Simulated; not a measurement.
# Density of states and valence spectrum of 1T-CdBr₂ monolayer

1T-CdBr₂ monolayer; a = 3.950 Å in the plane. An LDA calculation by the program (a plane-wave cutoff of 420 eV and 12 × 12 × 1 k-points). Each shell's density of states is weighted with its atomic cross section and its angular factor (linearly polarised light, analyser at 0°) and broadened (Gaussian of 0.1 eV, Lorentzian of 0.05 eV growing by 0.03 eV per eV of depth). Atoms further below the surface count less.

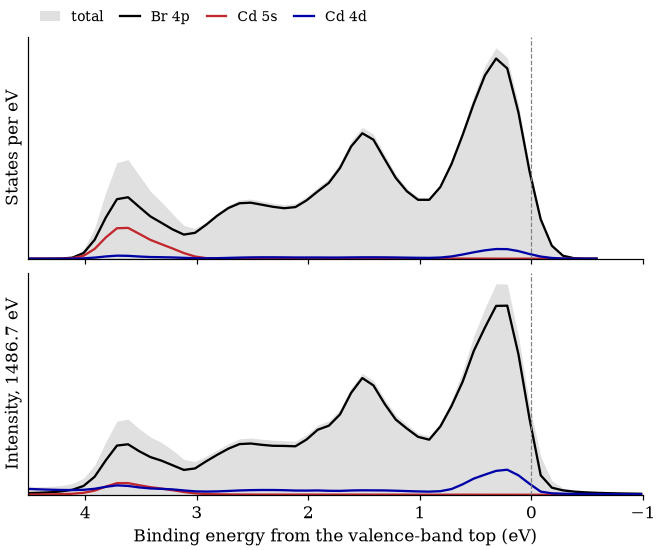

Nearly all filled states in the plot are Br 4p, so the spectrum follows the density of states. In the plot the spectrum peaks at 0.3 eV (Br 4p, 89 %), 1.5 eV (Br 4p, 95 %) and 3.6 eV (Br 4p, 67 %). Other strong lines lie outside the plot: Cd 4d at 6.7 eV and Br 4s at 13.4 eV. Measured levels of such inner shells lie deeper. Spin–orbit coupling, left out here, splits the Cd 4d line.

The levels are Kohn–Sham ones, so measured peaks can lie elsewhere, and satellites and background are missing.

The run (SCF, states at listed k-points, fields at the nuclei and DOS, LDA, CdBr2, 3 atoms, k-mesh 12×12×1, cutoff 420 eV) took 9.7 s on 2 threads of Arm Neoverse V1, shared host.
